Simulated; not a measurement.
**LiVS$_{2}$: single-point calculation**

System: LiVS$_{2}$ (P-3m1, 4 atoms in the cell).
Method: DFT LDA, scalar-relativistic, plane waves, PAW, no spin polarisation.

The structure derives from an entry of the Crystallography Open Database. It belongs to a series of runs on one base structure; here: no spin polarisation. Figures and captions count atoms from 1; the log counts them from 0 in places.

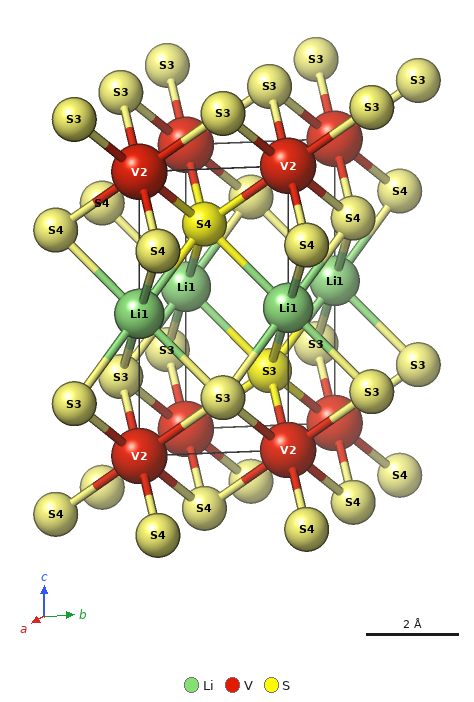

The input geometry (ball-and-stick view of the cell of the calculation, seen slightly off an axis; neighbours outside the cell are drawn fainter; atoms are numbered from 1 in the order of the input). An atom can appear more than once, as a periodic image.

Input
```yaml
crystal:
  lattice:
    - [3.3289422605, 0.0, 0.0]
    - [-1.6644711302, 2.8829485653, 0.0]
    - [0.0, 0.0, 6.328959927]
  atoms:
    - { symbol: Li, position: [0.0, 0.0, 0.5] }
    - { symbol: V, position: [0.0, 0.0, 0.0] }
    - { symbol: S, position: [0.3333333333, 0.6666666667, 0.2227615716] }
    - { symbol: S, position: [0.6666666667, 0.3333333333, 0.7772384284] }
basis:
  ecutwfc: 420
  ecutrho_ratio: 4
kpoints:
  mp_grid: { grid: [12, 12, 6] }
hamiltonian:
  xc: lda
scf:
  occupations: { method: gaussian, width: 0.05 }
output:
  forces: true
  stress: true
  eigenvalues: true
```

Launched with:
```bash
dft run input.yaml --threads 4 --pin off --max-ram 9216MiB --backend cpu --events-out ev --progress --plain --runs-dir out
```

Log
```
Engine: dft, x86_64-unknown-linux-gnu
Pseudopotentials: kind: paw
Pseudopotential: Li, paw, valence charge 3, recommended cutoff 420 eV (normal), Li.paw
Pseudopotential: V, paw, valence charge 13, recommended cutoff 420 eV (normal), V.paw
Pseudopotential: S, paw, valence charge 6, recommended cutoff 420 eV (normal), S.paw
Functional definition: SPW92
  exchange = slater_x
  correlation = pw_c
Crystal: 4 atoms, lattice volume = 60.740 Å³
Basis set: ecut = 420 eV, 1209 PW (Γ)
Bands: 18, of which v1, the nominal top of the filled ones, is band 14 counted from 1 (13 counted from 0)
Symmetry: 12 space group operations
Space group: P-3m1 (ITA 164), of the structure as read, at distance tolerance 3.9e-5 Å
k-points: 100 of 864
Non-local potential: Li, projectors of the file, l = 0: 3, l = 1: 2, l = 2: 1
Non-local potential: V, projectors of the file, l = 0: 3, l = 1: 2, l = 2: 3, l = 3: 1
Non-local potential: S, projectors of the file, l = 0: 2, l = 1: 2, l = 2: 2
PAW form: soft (Blöchl's): semilocal exchange-correlation on the pseudo side does not see the compensation charge
PAW frozen core: V, regenerated for the run's functional, and the local potential with it (the file was generated under x = pbe(κ = 0.804, μ = 0.2195149727645171), c = pbe(β = 0.06672455060314922))
PAW frozen core: S, regenerated for the run's functional, and the local potential with it (the file was generated under x = pbe(κ = 0.804, μ = 0.2195149727645171), c = pbe(β = 0.06672455060314922))
PAW one-centre angular grid: Li, 110 points (default); XC on 64 Gauss nodes
PAW one-centre angular grid: V, 590 points (default); XC on 64 Gauss nodes
PAW one-centre angular grid: S, 110 points (default); XC on 64 Gauss nodes
Initial density: superposition of atomic densities (neutral atoms: chi_scale 0, normalization atom), corrected by the library's trained network
Initial wavefunctions: pseudopotential atomic-orbital guess
Functional: x = slater, c = lda
SCF iter   1: F=—  HF=-4805.834207 eV  |F-HF|=—  |Δ(HF+E_count)|=         —  Δρ=8.23e-3  dr2=4.61e-2  ethr=1.77e-3  ⟨swp⟩=5.2  Hψ=8285  notcnv=0
preconditioner: auto → Kerker (q_TF=auto, 2.398 Å⁻¹)  [metal: Δε(μ)=0.031 eV  Ē_g=7.026 eV  σ=0.050 eV  W_gap=0.34  n_scr=22 (ndim 8)  ℏωp=20.2 eV  f_vac=0.000  D(μ)=1.59/eV (n_scr^D=4)]
SCF iter   2: F=—  HF=-4805.825108 eV  |F-HF|=—  |Δ(HF+E_count)|=   9.10e-3  Δρ=4.64e-3  dr2=1.80e-2  ethr=1.65e-4  ⟨swp⟩=1.8  Hψ=2762  notcnv=0
SCF iter   3: F=—  HF=-4805.821479 eV  |F-HF|=—  |Δ(HF+E_count)|=   3.63e-3  Δρ=1.04e-3  dr2=7.48e-4  ethr=6.43e-5  ⟨swp⟩=2.0  Hψ=1900  notcnv=0
SCF iter   4: F=—  HF=-4805.821355 eV  |F-HF|=—  |Δ(HF+E_count)|=   1.24e-4  Δρ=2.56e-4  dr2=6.02e-5  ethr=2.67e-6  ⟨swp⟩=2.1  Hψ=2436  notcnv=0
SCF iter   5: F=—  HF=-4805.821344 eV  |F-HF|=—  |Δ(HF+E_count)|=   1.12e-5  Δρ=9.25e-5  dr2=1.89e-5  ethr=2.15e-7  ⟨swp⟩=2.0  Hψ=2459  notcnv=0
SCF iter   6: F=—  HF=-4805.821341 eV  |F-HF|=—  |Δ(HF+E_count)|=   3.13e-6  Δρ=2.49e-5  dr2=1.80e-6  ethr=6.73e-8  ⟨swp⟩=2.1  Hψ=2355  notcnv=0
SCF iter   7: F=-4805.821340 eV  HF=-4805.821340 eV  |F-HF|=4.32e-8  |Δ(HF+E_count)|=   4.14e-7  Δρ=8.74e-6  dr2=6.31e-8  ethr=3.57e-10  ⟨swp⟩=3.0  Hψ=6792  notcnv=0
SCF 1 converged in 7 iterations: F = -4805.821340 eV  dr2 = 6.31e-8
  greatest PAW one-centre occupation: 1.000 electrons in one spin orbital (limit 2), on the Li atom at site 0 (counted from 0), in its partial waves of l = 0
```

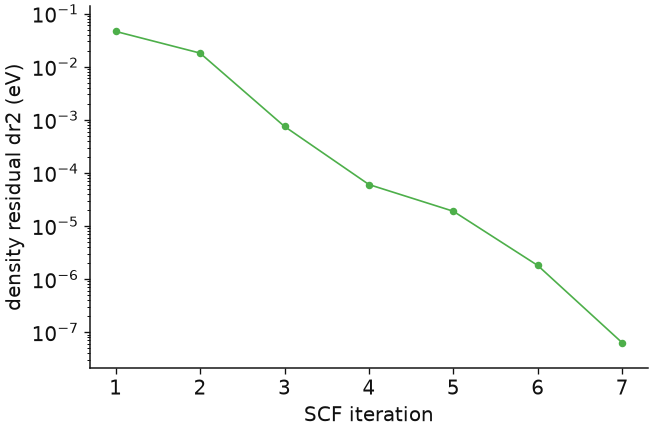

Convergence of the self-consistent field: density residual dr2 against the SCF iteration. The residual falls at every step.

```
SCF converged after 7 iterations
Free energy (F): -4805.821340 eV
Harris-Foulkes:  -4805.821340 eV  (|F-HF|=4.32e-8)
Internal energy: -4805.819445 eV  (E = F + TS)
E sigma→0 (E₀):  -4805.820393 eV
Entropy (-TS):   -0.001895 eV (-0.474 meV/atom)
Fermi energy:    9.038626 eV
--- Per-component energies (eV) ---
  E_band       = -300.980255
  E_kinetic    = 574.430619
  E_local      = -2088.443995  (includes V_loc(G=0)·N_el)
  E_nonlocal   = -15.837352
  E_hartree    = 902.773388
  E_xc         = -334.045770
  E_vxc        = -356.256299  (∫ρ·V_xc dr)
  E_paw        = -2217.385483  (= ΣΔE_a)
  E_vpaw       = -220.418257  (= ΣTr[D̂ρ^β])
  E_aug_tail   = 0.000269  (compensation charges beyond the density's cutoff)
  E_ewald      = -1627.963667
  E_core_change = 0.652545  (= ΣΔE_core)
  E_smearing   = -0.001895  (= −TS)
  E_closure    = 0.000000  (closes the sum)
  Σ components = -4805.821340   (vs F -4805.821340, Δ=0.00e0)
--- Forces (eV/Å), atoms counted from 1 ---
  atom   1  Li    -0.00000000     0.00000000     0.00000000
  atom   2  V     -0.00000000     0.00000000     0.00000000
  atom   3  S     -0.00000000    -0.00000000     0.00465331
  atom   4  S      0.00000000     0.00000000    -0.00465331
  max |Σ_I F_I| component: 1.45e-18 eV/Å
--- Stress (GPa, compression-positive) ---
       -6.818646       0.000000      -0.000000
        0.000000      -6.818646       0.000000
        0.000000       0.000000      -6.952591
  P = ⅓ Tr σ = -6.8633 GPa (-68.633 kbar)
--- Band table (eV; the first three rows and the last of 100) ---
  k-point 0: bands = ["-55.2287", "-36.4383", "-29.4352", "-29.4352", "-29.2883", "-5.7987", "-4.4766", "2.3890", "5.5280", "5.5280", "6.7668", "8.2498", "8.2498", "8.5995", "8.5995", "8.6052", "11.4995", "11.4995"]
  k-point 1: bands = ["-55.2287", "-36.4383", "-29.4352", "-29.4352", "-29.2883", "-5.7711", "-4.5269", "2.5562", "5.5302", "5.5302", "6.3304", "8.2398", "8.2398", "8.5966", "8.5966", "8.8475", "11.5234", "11.5234"]
  k-point 2: bands = ["-55.2287", "-36.4383", "-29.4352", "-29.4352", "-29.2883", "-5.7095", "-4.6329", "2.9723", "5.5344", "5.5344", "5.5476", "8.2206", "8.2206", "8.5901", "8.5901", "9.1505", "11.5721", "11.5721"]
  k-point 99: bands = ["-55.2187", "-36.4320", "-29.5027", "-29.5027", "-29.2677", "-3.7584", "-3.7584", "3.4822", "3.4822", "3.5900", "4.8093", "5.3779", "5.3779", "9.3034", "9.3034", "9.3190", "11.2355", "11.2355"]
```

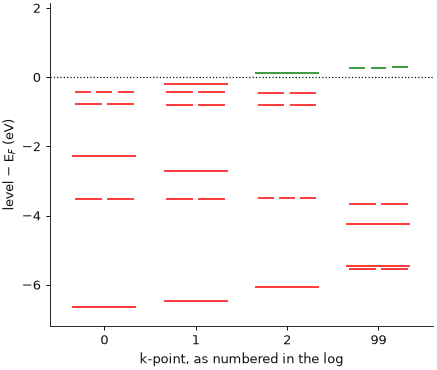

Kohn–Sham levels near the Fermi level (dotted) at the few k-points that the log prints; levels within 0.02 eV of each other stand side by side. The system is metallic on the full mesh.

Summary

| quantity | value |
| --- | --- |
| outcome | converged |
| space group (tolerance 0.01 Å) | P-3m1 (164) |
| electrons treated | 28 |
| free energy | −4805.8213 eV |
| Fermi energy | 9.039 eV |
| gap on the k-point mesh | none (metallic) |
| pressure | −6.86 GPa |
| largest force (length of the vector) | 0.005 eV/Å |
| hardware | 4 threads of Intel Xeon (Granite Rapids), 12 GiB of memory available, shared host |
| wall time | 1.2 s (CPU time 4 s) |
| peak memory | 0.46 GiB |

Notes

The run has no spin polarisation, so a magnetic state may lie lower. The cell is under a tension of 6.9 GPa at this level, so it is not at its equilibrium volume.
